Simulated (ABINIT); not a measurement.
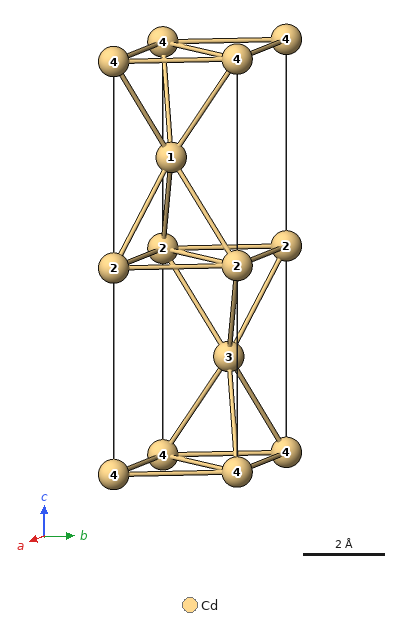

**Figure 1.** The structure as given in the input (ball-and-stick view of the cell of the calculation, seen slightly off an axis; atoms are numbered from 1 in the order of the input). An atom can appear more than once, as a periodic image. Near neighbours in the periodic cell (some may lie outside the picture): Cd has 12 Cd at 3.09 to 3.16 Å.

## Positron calculation, with input and output: Cd (part 1 of 2)

The run: positron calculation of Cd (P6₃/mmc, 4 atoms in the cell). Method and program: Kohn-Sham DFT of a periodic cell, LDA, JTH PAW LDA v2.0, no spin polarisation (ABINIT 10.8.3).

The structure derives from a Materials Project entry.

### Log
```
.Version 10.8.3 of ABINIT
 DATASET    1 : space group P6_3/m m c (#194); Bravais hP (primitive hexag.)
================================================================================
 Values of the parameters that define the memory need for DATASET  1.
     intxc =       0    ionmov =       0      iscf =      17    lmnmax =      18
     lnmax =       6     mgfft =      72  mpssoang =       3    mqgrid =    5020
     natom =       4  nloc_mem =       2    nspden =       1   nspinor =       1
    nsppol =       1      nsym =      24    n1xccc =       1    ntypat =       1
    occopt =       6   xclevel =       1
       mpw =        1801          nfft =       41472          nkpt =          16
 PAW method is used; the additional fine FFT grid is defined by:
   mgfftf=       108    nfftf =     97200
================================================================================
================================================================================

 DATASET    2 : space group P6_3/m m c (#194); Bravais hP (primitive hexag.)
================================================================================
 Values of the parameters that define the memory need for DATASET  2.
     intxc =       0    ionmov =       0      iscf =      17    lmnmax =      18
     lnmax =       6     mgfft =      72  mpssoang =       3    mqgrid =    5020
     natom =       4  nloc_mem =       2    nspden =       1   nspinor =       1
    nsppol =       1      nsym =      24    n1xccc =       1    ntypat =       1
    occopt =       2   xclevel =       1
       mpw =         882          nfft =       41472          nkpt =           1
 PAW method is used; the additional fine FFT grid is defined by:
   mgfftf=       108    nfftf =     97200
================================================================================
================================================================================

--------------------------------------------------------------------------------
------------- Echo of variables that govern the present computation ------------
--------------------------------------------------------------------------------
 -outvars: echo values of preprocessed input variables --------
            acell      1.8897261259E+00  1.8897261259E+00  1.8897261259E+00 Bohr
              amu      1.12411000E+02
             ecut      1.60000000E+01 Hartree
           getden1          0
           getden2          1
              ixc           7
           jdtset        1    2
           kptopt1          1
           kptopt2          0
         kptrlatt        7    0    0      0    7    0      0    0    2
          kptrlen1     3.94224723E+01
          kptrlen2     3.00000000E+01
            natom           4
            nband1         29
            nband2          1
           ndtset           2
            ngfft          24      24      72
          ngfftdg          30      30     108
             nkpt1         16
             nkpt2          1
            nline1          4
            nline2         10
           nnsclo1          0
           nnsclo2          2
            nstep          80
             nsym          24
           ntypat           1
           occopt1          6
           occopt2          2
        optforces1          2
        optforces2          0
        optstress1          1
        optstress2          0
        pawecutdg      3.20000000E+01 Hartree
         positron1          0
         positron2          1
           prtden1          1
           prtden2          0
        prtebands           0
           prteig           0
            prtwf           0
            rprim      3.0930676374E+00  0.0000000000E+00  0.0000000000E+00
                      -1.5465338187E+00  2.6786751496E+00  0.0000000000E+00
                       0.0000000000E+00  0.0000000000E+00  1.0430736960E+01
           shiftk1     0.00000000E+00  0.00000000E+00  0.00000000E+00
           shiftk2     5.00000000E-01  5.00000000E-01  5.00000000E-01
          spgroup         194
           toldfe1     0.00000000E+00 Hartree
           toldfe2     1.00000000E-07 Hartree
           tolvrs1     1.00000000E-10
           tolvrs2     0.00000000E+00
           tsmear1     3.67493222E-03 Hartree
           tsmear2     1.00000000E-02 Hartree
            typat      1  1  1  1
           useylm           1
           xangst      1.5465338187E+00  8.9289171653E-01  7.8230527200E+00
                       0.0000000000E+00  0.0000000000E+00  5.2153684800E+00
                       6.0688954502E-18  1.7857834331E+00  2.6076842400E+00
                       0.0000000000E+00  0.0000000000E+00  0.0000000000E+00
            xcart      2.9225253618E+00  1.6873208043E+00  1.4783427109E+01
                       0.0000000000E+00  0.0000000000E+00  9.8556180729E+00
                       1.1468550288E-17  3.3746416087E+00  4.9278090364E+00
                       0.0000000000E+00  0.0000000000E+00  0.0000000000E+00
             xred      6.6666666667E-01  3.3333333333E-01  7.5000000000E-01
                       0.0000000000E+00  0.0000000000E+00  5.0000000000E-01
                       3.3333333333E-01  6.6666666667E-01  2.5000000000E-01
                       0.0000000000E+00  0.0000000000E+00  0.0000000000E+00
            znucl       48.00000

================================================================================

 chkinp: Checking input parameters for consistency, jdtset=   1.

 chkinp: Checking input parameters for consistency, jdtset=   2.

================================================================================
== DATASET  1 ==================================================================

--- !DatasetInfo
iteration_state: {dtset: 1, }
dimensions: {natom: 4, nkpt: 16, mband: 29, nsppol: 1, nspinor: 1, nspden: 1, mpw: 1801, }
cutoff_energies: {ecut:  16.0, pawecutdg:  32.0, }
electrons: {nelect:   4.80000000E+01, charge:   0.00000000E+00, occopt:   6.00000000E+00, tsmear:   3.67493222E-03, }
meta: {optdriver: 0, ionmov: 0, optcell: 0, iscf: 17, paral_kgb: 0, }
...

 Exchange-correlation functional for the present dataset will be:
  LDA: Perdew-Wang 92 LSD fit to Ceperley-Alder data - ixc=7
  J.P.Perdew and Y.Wang, PRB 45, 13244 (1992)

 Real(R)+Recip(G) space primitive vectors, cartesian coordinates (Bohr,Bohr^-1):
 R(1)=  5.8450507  0.0000000  0.0000000  G(1)=  0.1710849  0.0987759  0.0000000
 R(2)= -2.9225254  5.0619624  0.0000000  G(2)=  0.0000000  0.1975518  0.0000000
 R(3)=  0.0000000  0.0000000 19.7112361  G(3)=  0.0000000  0.0000000  0.0507325
 Unit cell volume ucvol=  5.8320476E+02 bohr^3
 Angles (23,13,12)=  9.00000000E+01  9.00000000E+01  1.20000000E+02 degrees

 Coarse grid specifications (used for wave-functions):

 getcut: wavevector=  0.0000  0.0000  0.0000  ngfft=  24  24  72
         ecut(hartree)=     16.000   => boxcut(ratio)=   2.02859

 Fine grid specifications (used for densities):

 getcut: wavevector=  0.0000  0.0000  0.0000  ngfft=  30  30 108
         ecut(hartree)=     32.000   => boxcut(ratio)=   2.01704

--- Pseudopotential description ------------------------------------------------
- pspini: atom type   1  psp file is ./Cd.LDA_PW-JTH.xml
 Pseudopotential format is: paw10
 basis_size (lnmax)=  6 (lmn_size= 18), orbitals=   0   0   1   1   2   2
 Spheres core radius: rc_sph= 2.50233826
 Shapefunction is BESSEL type: shapef(r,l)=aa(1,l)*jl(q(1,l)*r)+aa(2,l)*jl(q(2,l)*r)
 Radius for shape functions =  2.31074885
 Compensation charge density is not taken into account in XC energy/potential

   4.76608389E+03                                ecore*ucvol(ha*bohr**3)
--------------------------------------------------------------------------------

================================================================================

--- !BeginCycle
iteration_state: {dtset: 1, }
solver: {iscf: 17, nstep: 80, nline: 4, wfoptalg: 10, }
tolerances: {tolvrs: 1.00E-10, }
...

     iter   Etot(hartree)      deltaE(h)  residm     nres2
 ETOT  1  -190.41272574710    -1.904E+02 3.199E-01 3.596E+00
 ETOT  2  -190.71429859119    -3.016E-01 4.015E-02 7.481E-01
 ETOT  3  -190.71211620745     2.182E-03 2.458E-02 1.451E-01
 ETOT  4  -190.71397346595    -1.857E-03 1.763E-02 6.470E-02
 ETOT  5  -190.71474850884    -7.750E-04 5.186E-02 1.698E-03
 ETOT  6  -190.71493461712    -1.861E-04 7.148E-03 2.671E-04
 ETOT  7  -190.71500376803    -6.915E-05 9.043E-03 2.099E-04
 ETOT  8  -190.71502532659    -2.156E-05 9.564E-03 2.280E-05
 ETOT  9  -190.71503475283    -9.426E-06 4.206E-03 2.769E-06
 ETOT 10  -190.71503847005    -3.717E-06 1.006E-02 6.310E-06
 ETOT 11  -190.71503998856    -1.519E-06 4.543E-03 3.138E-07
 ETOT 12  -190.71504069820    -7.096E-07 6.845E-03 1.816E-07
 ETOT 13  -190.71504103392    -3.357E-07 2.840E-03 6.439E-08
 ETOT 14  -190.71504119472    -1.608E-07 3.745E-03 4.710E-08
 ETOT 15  -190.71504127672    -8.200E-08 1.494E-03 7.497E-09
 ETOT 16  -190.71504131822    -4.150E-08 1.805E-03 1.396E-08
 ETOT 17  -190.71504133985    -2.164E-08 7.017E-04 2.507E-09
 ETOT 18  -190.71504135101    -1.116E-08 8.165E-04 3.456E-09
 ETOT 19  -190.71504135687    -5.862E-09 3.160E-04 4.284E-10
 ETOT 20  -190.71504135994    -3.073E-09 4.677E-04 9.427E-11

 At SCF step   20       nres2   =  9.43E-11 < tolvrs=  1.00E-10 =>converged.

 Cartesian components of stress tensor (hartree/bohr^3)
  sigma(1 1)=  2.13229333E-04  sigma(3 2)=  0.00000000E+00
  sigma(2 2)=  2.13229333E-04  sigma(3 1)=  0.00000000E+00
  sigma(3 3)=  1.08083107E-04  sigma(2 1)=  0.00000000E+00

--- !ResultsGS
iteration_state: {dtset: 1, }
comment   : Summary of ground state results
lattice_vectors:
- [  5.8450507,   0.0000000,   0.0000000, ]
- [ -2.9225254,   5.0619624,   0.0000000, ]
- [  0.0000000,   0.0000000,  19.7112361, ]
lattice_lengths: [   5.84505,    5.84505,   19.71124, ]
lattice_angles: [ 90.000,  90.000, 120.000, ] # degrees, (23, 13, 12)
lattice_volume:   5.8320476E+02
convergence: {deltae: -3.073E-09, res2:  9.427E-11, residm:  4.677E-04, diffor: null, }
etotal    :  -1.90715041E+02
entropy   :   0.00000000E+00
fermie    :   2.67970262E-01
cartesian_stress_tensor: # hartree/bohr^3
- [  2.13229333E-04,   0.00000000E+00,   0.00000000E+00, ]
- [  0.00000000E+00,   2.13229333E-04,   0.00000000E+00, ]
- [  0.00000000E+00,   0.00000000E+00,   1.08083107E-04, ]
pressure_GPa:  -5.2423E+00
xred      :
- [  6.6667E-01,   3.3333E-01,   7.5000E-01, Cd]
- [  0.0000E+00,   0.0000E+00,   5.0000E-01, Cd]
- [  3.3333E-01,   6.6667E-01,   2.5000E-01, Cd]
- [  0.0000E+00,   0.0000E+00,   0.0000E+00, Cd]
cartesian_forces: # hartree/bohr
- [ -5.75838720E-30,   9.97381921E-30,  -4.00208744E-32, ]
- [ -0.00000000E+00,  -0.00000000E+00,   1.33402915E-32, ]
- [  5.75838720E-30,  -9.97381921E-30,   1.33402915E-32, ]
- [ -0.00000000E+00,  -0.00000000E+00,   1.33402915E-32, ]
force_length_stats: {min:   1.33402915E-32, max:   1.15168439E-29, mean:   5.76507666E-30, }
...

 Integrated electronic density in atomic spheres:
 ------------------------------------------------
 Atom  Sphere_radius  Integrated_density
    1        2.50234         10.45564233
    2        2.50234         10.45570573
    3        2.50234         10.45564233
    4        2.50234         10.45570573

================================================================================

 ----iterations are completed or convergence reached----

 Mean square residual over all n,k,spin=   28.349E-07; max=  46.767E-05
 reduced coordinates (array xred) for    4 atoms
       0.666666666667      0.333333333333      0.750000000000
       0.000000000000      0.000000000000      0.500000000000
       0.333333333333      0.666666666667      0.250000000000
       0.000000000000      0.000000000000      0.000000000000
 rms dE/dt=  3.0727E-29; max dE/dt=  6.7316E-29; dE/dt below (all hartree)
    1       0.000000000000     -0.000000000000      0.000000000000
    2       0.000000000000      0.000000000000      0.000000000000
    3      -0.000000000000      0.000000000000      0.000000000000
    4       0.000000000000      0.000000000000      0.000000000000

 cartesian coordinates (angstrom) at end:
    1      1.54653381870000     0.89289171653333     7.82305272000000
    2      0.00000000000000     0.00000000000000     5.21536848000000
    3      0.00000000000000     1.78578343306667     2.60768424000000
    4      0.00000000000000     0.00000000000000     0.00000000000000

 cartesian forces (hartree/bohr) at end:
    1     -0.00000000000000     0.00000000000000    -0.00000000000000
    2     -0.00000000000000    -0.00000000000000     0.00000000000000
    3      0.00000000000000    -0.00000000000000     0.00000000000000
    4     -0.00000000000000    -0.00000000000000     0.00000000000000
 frms,max,avg= 4.7017224E-30 9.9738192E-30   0.000E+00  0.000E+00  0.000E+00 h/b
```

The command was `abinit run.abi > log 2>&1`.
